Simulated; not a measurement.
## Run report: Al6H, single-point calculation

The run: single-point calculation of Al6H (slab, 14 atoms in the cell). Method and program: DFT PBE, scalar-relativistic, plane waves, PAW, no spin polarisation.

The structure derives from an entry of the Crystallography Open Database. Figures and captions count atoms from 1; the log counts them from 0 in places.

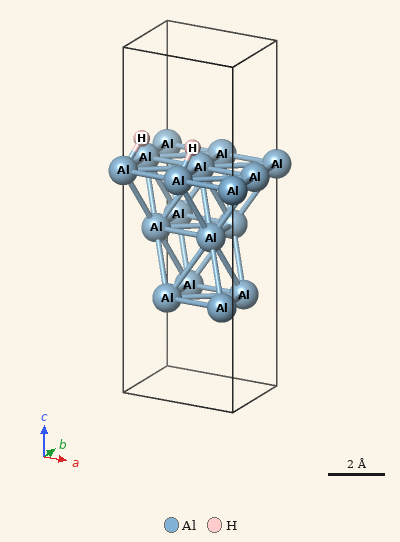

The input geometry (ball-and-stick view of the cell of the calculation, with the vacuum cut short, seen slightly off an axis).

Summary:

```tsv
quantity	value
outcome	converged
electrons treated	38
free energy	−6476.7930 eV
work function, top face	4.11 eV
work function, bottom face	3.96 eV
Fermi energy	−0.223 eV
gap on the k-point mesh	none (metallic)
work function (upper face)	4.11 eV
largest force (length of the vector)	5.089 eV/Å
hardware	1 thread of Intel Xeon (Granite Rapids), 64 GiB of memory available, shared host
wall time	20 s
peak memory	0.73 GiB
```

Notes:

Warnings of the run: the exchange-correlation potential is rough where the density is thin.

Input:
```yaml
crystal:
  lattice:
    - [5.7143028096, 0.0, 0.0]
    - [-2.8571514048, 4.948731398, 0.0]
    - [0.0, 0.0, 22.6016424997]
  atoms:
    - { symbol: Al, position: [0.3333333333, 0.1666666667, 0.1769782882] }
    - { symbol: Al, position: [0.3333333333, 0.6666666667, 0.1769782882] }
    - { symbol: Al, position: [0.8333333333, 0.1666666667, 0.1769782882] }
    - { symbol: Al, position: [0.8333333333, 0.6666666667, 0.1769782882] }
    - { symbol: Al, position: [0.1666666667, 0.3333333333, 0.2787817902] }
    - { symbol: Al, position: [0.1666666667, 0.8333333333, 0.2787817902] }
    - { symbol: Al, position: [0.6666666667, 0.3333333333, 0.2787817902] }
    - { symbol: Al, position: [0.6666666667, 0.8333333333, 0.2787817902] }
    - { symbol: Al, position: [0.0, 0.0, 0.3805759913] }
    - { symbol: Al, position: [0.0, 0.5, 0.3805759913] }
    - { symbol: Al, position: [0.5, 0.0, 0.3805759913] }
    - { symbol: Al, position: [0.5, 0.5, 0.3805759913] }
    - { symbol: H, position: [0.101459027, 0.1666666667, 0.4288025748] }
    - { symbol: H, position: [0.5652076396, 0.1666666667, 0.4288025748] }
basis:
  ecutwfc: 420
kpoints:
  mp_grid: { grid: [6, 6, 1] }
hamiltonian:
  xc: pbe
scf:
  occupations: { method: gaussian, width: 0.1 }
output:
  forces: true
  eigenvalues: true
  write_density: true
  write_potential: true
  elf: true
  volumetric_format: npy
efield:
  axis: 3
  dipole_correction: true
  ramp_width: 0.04
```

Run as:
```bash
dft run input.yaml --threads 1 --pin off --max-ram 3072MiB --backend cpu --events-out ev --progress --plain --runs-dir out
```

The program's output:
```
Engine: dft, x86_64-unknown-linux-gnu
Pseudopotentials: kind: paw
Pseudopotential: Al, paw, valence charge 3, recommended cutoff 420 eV (normal), Al.paw
Pseudopotential: H, paw, valence charge 1, recommended cutoff 420 eV (normal), H.paw
Functional definition: PBE
  parameter kappa = 0.804
  parameter beta = 0.06672455060314922
  exchange = pbe_x(kappa = kappa, mu = beta*pi^2/3)
  correlation = pbe_c(beta = beta)
Crystal: 14 atoms, lattice volume = 639.142 Å³
Basis set: ecut = 420 eV, 12591 PW (Γ), exchange–correlation on 80×80×320 points (8 copies of the dense FFT grid, shifted against one another)
Bands: 33, of which v1, the nominal top of the filled ones, is band 19 counted from 1 (18 counted from 0)
Symmetry: 2 space group operations
Space group: Cm (ITA 8), of the structure as read, at distance tolerance 8.6e-5 Å
k-points: 13 of 36 (time reversal used)
Non-local potential: Al, projectors of the file, l = 0: 2, l = 1: 2, l = 2: 1
Non-local potential: H, projectors of the file, l = 0: 2, l = 1: 1
PAW form: soft (Blöchl's): semilocal exchange-correlation on the pseudo side does not see the compensation charge
PAW one-centre angular grid: Al, 110 points (default); XC on 64 Gauss nodes
PAW one-centre angular grid: H, 110 points (default); XC on 64 Gauss nodes
Initial density: superposition of atomic densities (neutral atoms: chi_scale 0, normalization atom), corrected by the library's trained network
Initial wavefunctions: pseudopotential atomic-orbital guess
Functional: x = pbe(κ = 0.804, μ = 0.2195149727645171), c = pbe(β = 0.06672455060314922)
SCF iter   1: F=—  HF=-6476.820186 eV  |F-HF|=—  |Δ(HF+E_count)|=         —  Δρ=2.15e-3  dr2=5.02e-1  ethr=1.77e-3  p=0.023 e·Å  D=6.44e-3 V/Å  ΔV_dip=-0.15 eV  dr2_dipole=1.83e-1  V_vac-E_F(+/−)=3.91/4.05 eV  ⟨swp⟩=14.8  Hψ=3294  notcnv=0  defer=2
efield: sawtooth ramp at fractional position 0.7829 (placed from the atoms, in the widest stretch of the axis that holds none; the zero of the levels goes with the place), width 0.0400; the density the first Hamiltonian is built on has a dipole p = 0.023 e·Å; the dipole correction subtracts the counter field D = 6.44e-3 V/Å, which shifts the + side's vacuum level by -0.15 eV against the − side's; the planar-averaged density in the ramp window peaks in size at 8.2e-6 e/Å³
preconditioner: auto → LDOS  [metal: Δε(μ)=0.051 eV  Ē_g=6.620 eV  σ=0.100 eV  W_gap=0.28  n_scr=66 (ndim 8)  ℏωp=9.1 eV  f_vac=0.567  D(μ)=5.74/eV (n_scr^D=14)  β→1.0]
SCF iter   2: F=—  HF=-6476.793536 eV  |F-HF|=—  |Δ(HF+E_count)|=   2.67e-2  Δρ=7.68e-4  dr2=1.84e-2  ethr=1.32e-3  p=-0.029 e·Å  D=-8.28e-3 V/Å  ΔV_dip=0.19 eV  dr2_dipole=3.74e-3  V_vac-E_F(+/−)=4.13/3.95 eV  ⟨swp⟩=1.1  Hψ=534  notcnv=0  defer=35
SCF iter   3: F=—  HF=-6476.793086 eV  |F-HF|=—  |Δ(HF+E_count)|=   4.50e-4  Δρ=2.17e-4  dr2=2.44e-3  ethr=4.84e-5  p=-0.023 e·Å  D=-6.51e-3 V/Å  ΔV_dip=0.15 eV  dr2_dipole=4.90e-4  V_vac-E_F(+/−)=4.11/3.97 eV  ⟨swp⟩=2.4  Hψ=532  notcnv=0  defer=41
SCF iter   4: F=—  HF=-6476.793067 eV  |F-HF|=—  |Δ(HF+E_count)|=   1.93e-5  Δρ=5.87e-5  dr2=7.19e-5  ethr=6.43e-6  p=-0.023 e·Å  D=-6.61e-3 V/Å  ΔV_dip=0.15 eV  dr2_dipole=8.84e-6  V_vac-E_F(+/−)=4.11/3.96 eV  ⟨swp⟩=2.4  Hψ=556  notcnv=0  defer=41
SCF iter   5: F=—  HF=-6476.793017 eV  |F-HF|=—  |Δ(HF+E_count)|=   5.06e-5  Δρ=1.61e-5  dr2=4.56e-6  ethr=1.89e-7  p=-0.024 e·Å  D=-6.78e-3 V/Å  ΔV_dip=0.15 eV  dr2_dipole=3.54e-7  V_vac-E_F(+/−)=4.11/3.96 eV  ⟨swp⟩=2.1  Hψ=590  notcnv=0  defer=41
SCF iter   6: F=—  HF=-6476.793018 eV  |F-HF|=—  |Δ(HF+E_count)|=   1.82e-6  Δρ=4.82e-6  dr2=3.15e-7  ethr=1.20e-8  p=-0.024 e·Å  D=-6.76e-3 V/Å  ΔV_dip=0.15 eV  dr2_dipole=1.77e-8  V_vac-E_F(+/−)=4.11/3.96 eV  ⟨swp⟩=2.7  Hψ=647  notcnv=0  defer=41
SCF iter   7: F=-6476.793019 eV  HF=-6476.793019 eV  |F-HF|=8.25e-8  |Δ(HF+E_count)|=   4.18e-7  Δρ=1.13e-6  dr2=1.31e-8  ethr=2.63e-10  p=-0.024 e·Å  D=-6.76e-3 V/Å  ΔV_dip=0.15 eV  dr2_dipole=1.10e-9  V_vac-E_F(+/−)=4.11/3.96 eV  ⟨swp⟩=27.1  Hψ=4315  notcnv=0
SCF 1 converged in 7 iterations: F = -6476.793019 eV  dr2 = 1.31e-8
  greatest PAW one-centre occupation: 0.481 electrons in one spin orbital (limit 2), on the Al atom at site 9 (counted from 0), in its partial waves of l = 0
WARN: The input density's exchange-correlation potential varies sharply where the density is thin. Do not read a vacuum level from v_tot or v_xc, or from such a field of the output density. On a cell that repeats whose density bears no net charge and no dipole along the vacuum's axis use v_es (v_loc + v_h of the components); under efield.dipole_correction with no amplitude use v_es + v_field, which holds any external_charges[].barrier, or the levels of the report's work_function block, which leave it out; under a non-zero efield.amplitude the vacuum is tilted and has no level; on a cell that repeats and bears such a dipole with no correction it is tilted too, and efield.dipole_correction with no amplitude gives each side of its ramp a level where efield: is served; in a cell that repeats whose density bears a net charge (total_charge, or a fill off its count) it is curved and has none; of a slab under crystal.periodic whose density bears no net charge use v_es, which has a level on each side, short of where the two are joined; of another it falls or rises all the way out and has none; of a slab beside external_charges read slab_vacuum_level instead, which it has where they leave it neutral. The grid or the basis barely resolves most such structure, and the values can differ between equally converged runs; as a rule a tighter scf.convergence.dr2_threshold does not remove it. Where the density itself ripples (under the LDA too) a higher basis.ecutwfc lessens it. The files hold the spikes' plane waves up to the density's cutoff. Files: v_tot and the like, and their columns of v_z.tsv (output.write_potential); v_xc and the like, and their columns of v_comp_z.tsv (output.write_potential_components); where files of the output density stand in their place, no point of their own thin density is over the threshold below, and this is of outcome.potential() and, of a run that writes arrays (npy), the arrays of these names. Measured: with its Gaussian average of σ = 0.25 Å subtracted twice, the exchange-correlation potential is over 0.1 eV at 38 of the grid points where the equally averaged density (valence and model cores) is under 1e-3 e/Å³, and 0.119 eV at the most among them, at an averaged density of 6.7e-8 e/Å³. See output.write_potential in the manual, Limitations
SCF converged after 7 iterations
Free energy (F): -6476.793019 eV
Harris-Foulkes:  -6476.793019 eV  (|F-HF|=8.25e-8)
Internal energy: -6476.764584 eV  (E = F + TS)
E sigma→0 (E₀):  -6476.778801 eV
Entropy (-TS):   -0.028435 eV (-2.031 meV/atom)
Fermi energy:    -0.223273 eV
Dipole field:    D = -0.006785 V/Å  (p = -0.023964 e·Å, saw-weighted, corrected)
Work function:   Φ+ = 4.1114 eV   Φ− = 3.9581 eV
Levels:          The Fermi level and band energies are counted from a zero that moves with the ramp; work functions are not
--- Per-component energies (eV) ---
  E_band       = -173.112424
  E_kinetic    = 295.966892
  E_local      = -8054.680211  (includes V_loc(G=0)·N_el)
  E_nonlocal   = 131.267461
  E_hartree    = 3932.304014
  E_xc         = -490.040976
  E_vxc        = -364.005626  (∫ρ·V_xc dr)
  E_paw        = -5610.020116  (= ΣΔE_a)
  E_vpaw       = -46.173620  (= ΣTr[D̂ρ^β])
  E_aug_tail   = -0.002752  (compensation charges beyond the density's cutoff)
  E_efield     = 0.000081  (sawtooth field / dipole correction)
  E_vefield    = -0.094326  (∫n·V_field dr)
  E_ewald      = 3318.441023
  E_smearing   = -0.028435  (= −TS)
  E_closure    = -0.000000  (closes the sum)
  Σ components = -6476.793019   (vs F -6476.793019, Δ=0.00e0)
--- Forces (eV/Å), atoms counted from 1 ---
  atom   1  Al    -0.00000000    -0.04848443    -0.07580404
  atom   2  Al    -0.01338861     0.04539955    -0.16633423
  atom   3  Al    -0.00000000    -0.03187454    -0.09354243
  atom   4  Al     0.01338861     0.04539955    -0.16633423
  atom   5  Al     0.00069228     0.21633401     0.22121834
  atom   6  Al    -0.00000000    -0.08737608     0.04550222
  atom   7  Al    -0.00069228     0.21633401     0.22121834
  atom   8  Al    -0.00000000    -0.08336466    -0.02235587
  atom   9  Al    -0.50584801    -3.28753174    -3.85185437
  atom  10  Al     0.00000000     0.46810467    -0.24743868
  atom  11  Al     0.50584801    -3.28753174    -3.85185437
  atom  12  Al     0.00000000     0.43834362    -0.13972666
  atom  13  H      0.43041137     2.69812417     4.06366056
  atom  14  H     -0.43041137     2.69812417     4.06366056
  max |Σ_I F_I| component: 1.51e-5 eV/Å
--- Band table (eV; the first three rows and the last of 13) ---
  k-point 0: bands = ["-10.9688", "-9.5351", "-7.2706", "-6.1346", "-5.2122", "-5.0281", "-4.9830", "-4.9693", "-4.9530", "-4.5585", "-4.4779", "-3.5949", "-3.5622", "-3.1902", "-3.1540", "-3.1099", "-2.4886", "-1.4690", "-0.7761", "-0.5915", "-0.5309", "-0.4300", "-0.1096", "1.0703", "1.5141", "2.1951", "2.2834", "2.3131", "2.3700", "2.6659", "3.5579", "4.3053", "4.4914"]
  k-point 1: bands = ["-10.8044", "-9.3851", "-7.2576", "-6.6897", "-6.3724", "-5.7942", "-5.3447", "-5.3013", "-4.2289", "-4.1122", "-3.9409", "-3.8851", "-3.1468", "-3.0532", "-2.5890", "-2.2821", "-2.1551", "-1.3484", "-1.2956", "-0.4401", "-0.4279", "0.4598", "0.4878", "1.1145", "1.1942", "1.5098", "2.5762", "2.7546", "3.2690", "3.4525", "3.5717", "3.6747", "3.7600"]
  k-point 2: bands = ["-10.3167", "-8.9851", "-8.2615", "-7.1105", "-6.7017", "-6.2795", "-6.2186", "-5.6085", "-4.6580", "-4.4813", "-3.6261", "-3.2397", "-2.5745", "-2.3365", "-1.9019", "-1.4690", "-1.3688", "-0.7242", "-0.4798", "-0.1245", "0.3502", "0.8603", "1.0628", "1.1810", "1.3486", "1.6770", "2.0289", "2.3329", "2.8433", "3.1195", "3.2699", "3.4593", "3.8872"]
  k-point 12: bands = ["-9.8132", "-8.8675", "-8.4217", "-7.9388", "-7.4498", "-6.3892", "-6.2416", "-5.1705", "-4.8632", "-3.8697", "-3.7595", "-3.0362", "-2.8349", "-2.2322", "-1.6254", "-1.1654", "-0.7969", "-0.6146", "-0.1615", "0.1214", "0.6686", "0.8765", "1.1173", "1.4654", "1.6776", "1.8819", "2.0731", "2.6568", "2.9708", "3.0748", "3.4787", "3.5132", "3.9388"]
```

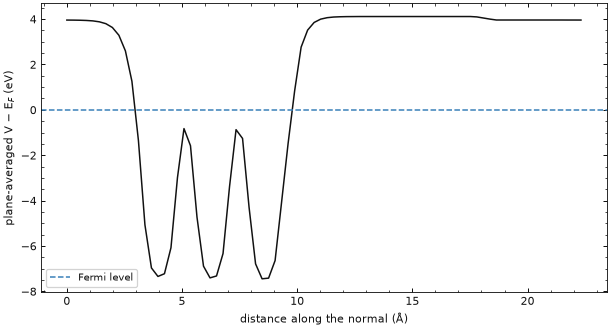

Plane average of the electrostatic potential energy of an electron across the cell, from the Fermi level. The vacuum level lies 4.11 eV above the Fermi level on the upper side and 3.96 eV on the lower.

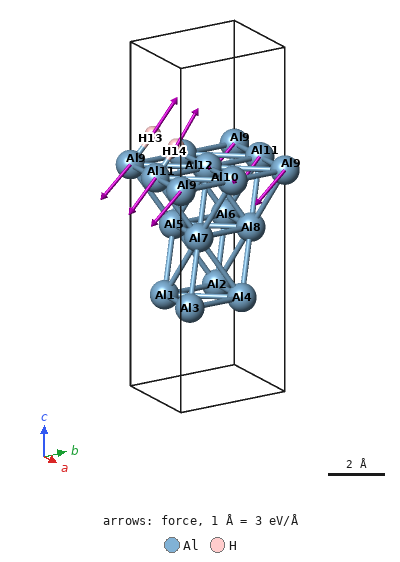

Forces on the atoms as pink arrows (ball-and-stick view of the cell of the calculation, with the vacuum cut short, seen slightly off an axis; atoms are numbered from 1 in the order of the input); the smallest are left out. The largest act on Al9, Al11 (5.09 eV/Å); H13, H14 (4.90 eV/Å). The geometry is not a stationary point of this energy.

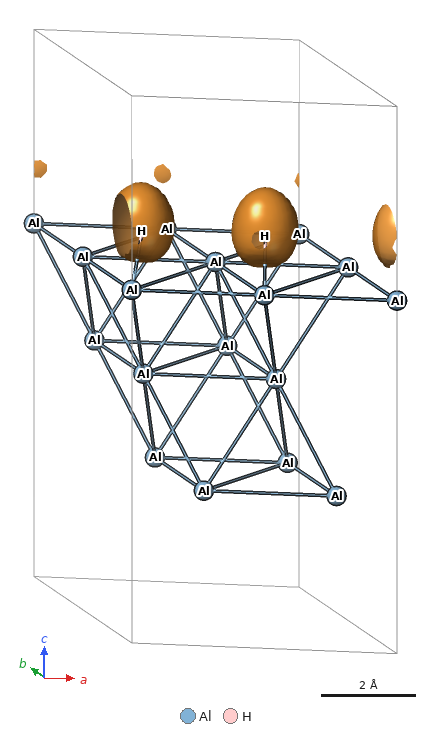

Isosurface of the ELF at 0.9 (orange), seen slightly off an axis. Only the valence region is drawn (cores and ρ < 0.01 e/Å³ removed). Sticks mark near contacts. The ELF exceeds this value in two regions around hydrogen nuclei, counted in one cell of 14 atoms. Counts are for one cell; the picture repeats the cell along the surface.  Values along the shortest contacts: Al–H (1.37 Å): the ELF is about 1 at the midpoint. Al–Al (2.83 Å): the ELF peaks at about 0.65 between the atoms. Core electrons are frozen (PAW), so the fields are smoothed inside the atomic spheres.

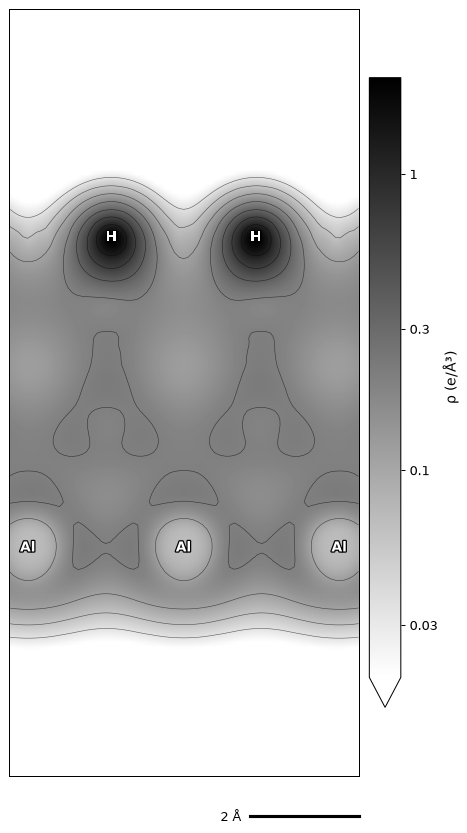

Valence electron density on the (010) plane of the calculation cell, a cut from vacuum to vacuum. The section cuts through Al and H sites. Al–Al (2.86 Å): the density is about 0.21 e/Å³ at the midpoint. The density dies away to nearly zero in the vacuum.
